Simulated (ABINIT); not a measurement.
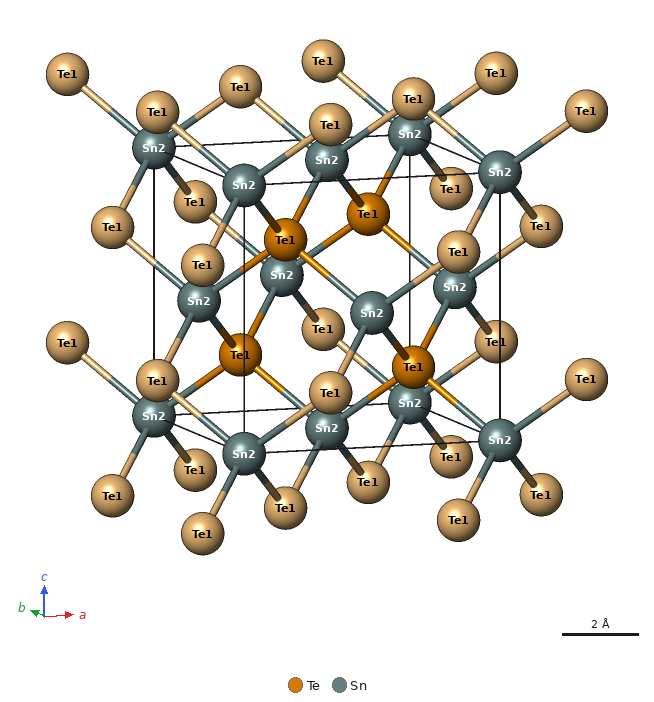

**Figure 1.** The structure (ball-and-stick view of the cell 4 times as large as that of the calculation, set on its symmetry axes, seen slightly off an axis; neighbours outside the cell are drawn fainter; atoms are numbered from 1 in the order of the input). An atom can appear more than once, as a periodic image. Near neighbours in the periodic cell (some may lie outside the picture): Te has 4 Sn at 3.13 Å; Sn has 4 Te at 3.13 Å.

# SnTe: G0W0 calculation (part 1 of 3)

- system: SnTe (F-43m, 2 atoms in the cell)
- method: Kohn-Sham DFT of a periodic cell, LDA, PseudoDojo NC SR LDA v0.4.1 standard, G0W0, no spin polarisation (ABINIT 10.8.3)

The structure derives from a Materials Project entry.

Input:
```
# Datasets
ndtset 4

# Pseudopotentials
pp_dirpath "./"
pseudos "Te.upf, Sn.upf"

# Structure
acell 5.1069316489 5.1069316489 5.1069316489 Angstrom
rprim
     0.0000000000     0.7071067812     0.7071067812
     0.7071067812     0.0000000000     0.7071067812
     0.7071067812     0.7071067812     0.0000000000
ntypat 2
znucl 52 50
natom 2
typat 1 2
xred
            1/4            1/4            1/4
            0.0            0.0            0.0

# Plane-wave basis
ecut 952.398519 eV

# k points
kptopt 1
ngkpt 4 4 4
nshiftk 1
shiftk 0.0 0.0 0.0
istwfk *1

# Exchange and correlation
ixc 7

# Bands and occupations
occopt 1

# SCF cycle
nstep 80
diemac 6.0

# Output
iomode 3
prteig 0
prtebands 0

# Dataset 1: ground state
nband1 15
tolvrs1 1.0e-12
prtden1 1
prtwf1 0

# Dataset 2: empty bands at fixed density
iscf2 -2
getden2 1
nband2 154
nbdbuf2 14
tolwfr2 1.0e-12
nstep2 120
prtden2 0

# Dataset 3: screening
optdriver3 3
getwfk3 2
nband3 140
ecuteps3 4.0
ecutwfn3 21.0
inclvkb3 2
ppmodel3 1

# Dataset 4: self-energy
optdriver4 4
getwfk4 2
nband4 140
ecuteps4 4.0
ecutsigx4 35.0
ecutwfn4 35.0
symsigma4 1
getscr4 3
ppmodel4 1
gw_qprange4 1
```

Hardware: 4 threads of Intel Xeon (Granite Rapids), 32 GiB of memory available, shared host.

Launch command:
```bash
mpirun --bind-to none -np 4 abinit run.abi > log 2>&1
```

The program's output:
```
.Version 10.8.3 of ABINIT
 DATASET    1 : space group F-4 3 m (#216); Bravais cF (face-center cubic)
================================================================================
 Values of the parameters that define the memory need for DATASET  1.
     intxc =       0    ionmov =       0      iscf =       7    lmnmax =       6
     lnmax =       6     mgfft =      54  mpssoang =       3    mqgrid =    3001
     natom =       2  nloc_mem =       1    nspden =       1   nspinor =       1
    nsppol =       1      nsym =      24    n1xccc =    2501    ntypat =       2
    occopt =       1   xclevel =       1
       mpw =        6346          nfft =      157464          nkpt =           8
================================================================================
================================================================================

 DATASET    2 : space group F-4 3 m (#216); Bravais cF (face-center cubic)
================================================================================
 Values of the parameters that define the memory need for DATASET  2.
     intxc =       0    ionmov =       0      iscf =      -2    lmnmax =       6
     lnmax =       6     mgfft =      54  mpssoang =       3    mqgrid =    3001
     natom =       2  nloc_mem =       1    nspden =       1   nspinor =       1
    nsppol =       1      nsym =      24    n1xccc =    2501    ntypat =       2
    occopt =       1   xclevel =       1
       mpw =        6346          nfft =      157464          nkpt =           8
================================================================================
================================================================================

 DATASET    3 : space group F-4 3 m (#216); Bravais cF (face-center cubic)
================================================================================
 Values of the parameters that define the memory need for DATASET  3.
     intxc =       0    ionmov =       0      iscf =       7    lmnmax =       6
     lnmax =       6     mgfft =      40  mpssoang =       3    mqgrid =    3001
     natom =       2  nloc_mem =       1    nspden =       1   nspinor =       1
    nsppol =       1      nsym =      24    n1xccc =    2501    ntypat =       2
    occopt =       1   xclevel =       1
       mpw =        2954          nfft =       64000          nkpt =           8
================================================================================
================================================================================

 DATASET    4 : space group F-4 3 m (#216); Bravais cF (face-center cubic)
================================================================================
 Values of the parameters that define the memory need for DATASET  4.
     intxc =       0    ionmov =       0      iscf =       7    lmnmax =       6
     lnmax =       6     mgfft =      54  mpssoang =       3    mqgrid =    3001
     natom =       2  nloc_mem =       1    nspden =       1   nspinor =       1
    nsppol =       1      nsym =      24    n1xccc =    2501    ntypat =       2
    occopt =       1   xclevel =       1
       mpw =        6346          nfft =      157464          nkpt =           8
================================================================================
================================================================================

--------------------------------------------------------------------------------
------------- Echo of variables that govern the present computation ------------
--------------------------------------------------------------------------------
 -outvars: echo values of preprocessed input variables --------
            acell      9.6507021602E+00  9.6507021602E+00  9.6507021602E+00 Bohr
              amu      1.27600000E+02  1.18710000E+02
           diemac      6.00000000E+00
             ecut1     3.50000000E+01 Hartree
             ecut2     3.50000000E+01 Hartree
             ecut3     2.10000000E+01 Hartree
             ecut4     3.50000000E+01 Hartree
          ecuteps1     0.00000000E+00 Hartree
          ecuteps2     0.00000000E+00 Hartree
          ecuteps3     4.00000000E+00 Hartree
          ecuteps4     4.00000000E+00 Hartree
         ecutsigx1     0.00000000E+00 Hartree
         ecutsigx2     0.00000000E+00 Hartree
         ecutsigx3     0.00000000E+00 Hartree
         ecutsigx4     3.50000000E+01 Hartree
          ecutwfn1     0.00000000E+00 Hartree
          ecutwfn2     0.00000000E+00 Hartree
          ecutwfn3     2.10000000E+01 Hartree
          ecutwfn4     3.50000000E+01 Hartree
           getden1          0
           getden2          1
           getden3          0
           getden4          0
           getscr1          0
           getscr2          0
           getscr3          0
           getscr4          3
           getwfk1          0
           getwfk2          0
           getwfk3          2
           getwfk4          2
       gw_qprange1          0
       gw_qprange2          0
       gw_qprange3          0
       gw_qprange4          1
             iscf1          7
             iscf2         -2
             iscf3          7
             iscf4          7
              ixc           7
           jdtset        1    2    3    4
         kptrlatt        4    0    0      0    4    0      0    0    4
          kptrlen      3.86028086E+01
            natom           2
            nband1         15
            nband2        154
            nband3        140
            nband4        140
           nbdbuf1          0
           nbdbuf2         14
           nbdbuf3          0
           nbdbuf4          0
           ndtset           4
            ngfft1         54      54      54
            ngfft2         54      54      54
            ngfft3         40      40      40
            ngfft4         54      54      54
             nkpt           8
           npweps1          0
           npweps2          0
           npweps3        259
           npweps4        259
          npwsigx1          0
          npwsigx2          0
          npwsigx3          0
          npwsigx4       6231
            nstep1         80
            nstep2        120
            nstep3         80
            nstep4         80
             nsym          24
           ntypat           2
        optdriver1          0
        optdriver2          0
        optdriver3          3
        optdriver4          4
           prtden1          1
           prtden2          0
           prtden3          1
           prtden4          1
        prtebands           0
           prteig           0
            prtwf1          0
            prtwf2          1
            prtwf3          1
            prtwf4          1
            rprim      0.0000000000E+00  7.0710678120E-01  7.0710678120E-01
                       7.0710678120E-01  0.0000000000E+00  7.0710678120E-01
                       7.0710678120E-01  7.0710678120E-01  0.0000000000E+00
          spgroup         216
           tolvrs1     1.00000000E-12
           tolvrs2     0.00000000E+00
           tolvrs3     0.00000000E+00
           tolvrs4     0.00000000E+00
           tolwfr1     0.00000000E+00
           tolwfr2     1.00000000E-12
           tolwfr3     0.00000000E+00
           tolwfr4     0.00000000E+00
            typat      1  2
           xangst      1.8055730000E+00  1.8055730000E+00  1.8055730000E+00
                       0.0000000000E+00  0.0000000000E+00  0.0000000000E+00
            xcart      3.4120384704E+00  3.4120384704E+00  3.4120384704E+00
                       0.0000000000E+00  0.0000000000E+00  0.0000000000E+00
             xred      2.5000000000E-01  2.5000000000E-01  2.5000000000E-01
                       0.0000000000E+00  0.0000000000E+00  0.0000000000E+00
            znucl       52.00000   50.00000

================================================================================

 chkinp: Checking input parameters for consistency, jdtset=   1.

 chkinp: Checking input parameters for consistency, jdtset=   2.

 chkinp: Checking input parameters for consistency, jdtset=   3.

 chkinp: Checking input parameters for consistency, jdtset=   4.

================================================================================
== DATASET  1 ==================================================================

--- !DatasetInfo
iteration_state: {dtset: 1, }
dimensions: {natom: 2, nkpt: 8, mband: 15, nsppol: 1, nspinor: 1, nspden: 1, mpw: 6346, }
cutoff_energies: {ecut:  35.0, pawecutdg:  -1.0, }
electrons: {nelect:   3.00000000E+01, charge:   0.00000000E+00, occopt:   1.00000000E+00, tsmear:   1.00000000E-02, }
meta: {optdriver: 0, ionmov: 0, optcell: 0, iscf: 7, paral_kgb: 0, }
...

 Exchange-correlation functional for the present dataset will be:
  LDA: Perdew-Wang 92 LSD fit to Ceperley-Alder data - ixc=7
  J.P.Perdew and Y.Wang, PRB 45, 13244 (1992)

 Real(R)+Recip(G) space primitive vectors, cartesian coordinates (Bohr,Bohr^-1):
 R(1)=  0.0000000  6.8240769  6.8240769  G(1)= -0.0732700  0.0732700  0.0732700
 R(2)=  6.8240769  0.0000000  6.8240769  G(2)=  0.0732700 -0.0732700  0.0732700
 R(3)=  6.8240769  6.8240769  0.0000000  G(3)=  0.0732700  0.0732700 -0.0732700
 Unit cell volume ucvol=  6.3556759E+02 bohr^3
 Angles (23,13,12)=  6.00000000E+01  6.00000000E+01  6.00000000E+01 degrees

 getcut: wavevector=  0.0000  0.0000  0.0000  ngfft=  54  54  54
         ecut(hartree)=     35.000   => boxcut(ratio)=   2.10177

--- Pseudopotential description ------------------------------------------------
- pspini: atom type   1  psp file is ./Te.upf
  52.00000  16.00000  180309                  znucl, zion, pspdat
12 -1012 2 -1 1278                            pspcod,pspxc,lmax,lloc,mmax
     nproj     2     2     2

- pspini: atom type   2  psp file is ./Sn.upf
  50.00000  14.00000  180309                  znucl, zion, pspdat
12 -1012 2 -1 1608                            pspcod,pspxc,lmax,lloc,mmax
     nproj     2     2     2

   2.05907911E+03                                ecore*ucvol(ha*bohr**3)
--------------------------------------------------------------------------------

================================================================================

--- !BeginCycle
iteration_state: {dtset: 1, }
solver: {iscf: 7, nstep: 80, nline: 4, wfoptalg: 0, }
tolerances: {tolvrs: 1.00E-12, }
...

     iter   Etot(hartree)      deltaE(h)  residm     vres2
 ETOT  1  -179.97227696927    -1.800E+02 6.991E-01 2.276E+03
 ETOT  2  -182.84353488287    -2.871E+00 5.360E-02 3.252E+03
 ETOT  3  -183.14947070264    -3.059E-01 1.646E-02 4.853E+02
 ETOT  4  -183.16572291337    -1.625E-02 8.578E-05 3.498E+02
 ETOT  5  -183.18749943066    -2.178E-02 3.503E-05 1.332E+02
 ETOT  6  -183.19771220039    -1.021E-02 2.675E-05 3.256E+01
 ETOT  7  -183.20098714242    -3.275E-03 2.458E-05 7.985E-02
 ETOT  8  -183.20099293596    -5.794E-06 2.308E-07 4.806E-02
 ETOT  9  -183.20099812594    -5.190E-06 5.819E-08 5.698E-04
 ETOT 10  -183.20099819068    -6.474E-08 2.422E-09 3.655E-07
 ETOT 11  -183.20099819096    -2.742E-10 9.843E-11 5.821E-08
 ETOT 12  -183.20099819097    -1.231E-11 2.797E-11 8.420E-09
 ETOT 13  -183.20099819097     3.325E-12 1.881E-13 1.140E-10
 ETOT 14  -183.20099819098    -1.401E-11 1.191E-13 1.636E-12
 ETOT 15  -183.20099819097     1.276E-11 1.386E-15 2.324E-13

 At SCF step   15       vres2   =  2.32E-13 < tolvrs=  1.00E-12 =>converged.

 Cartesian components of stress tensor (hartree/bohr^3)
  sigma(1 1)=  8.02770105E-05  sigma(3 2)=  0.00000000E+00
  sigma(2 2)=  8.02770105E-05  sigma(3 1)=  0.00000000E+00
  sigma(3 3)=  8.02770105E-05  sigma(2 1)=  0.00000000E+00
```

Time and hardware: the ABINIT run behind this (2 atoms in its input) took 2.9 min of wall time on 4 MPI ranks of Intel Xeon 6975P-C (Granite Rapids). The machine was shared with other jobs.
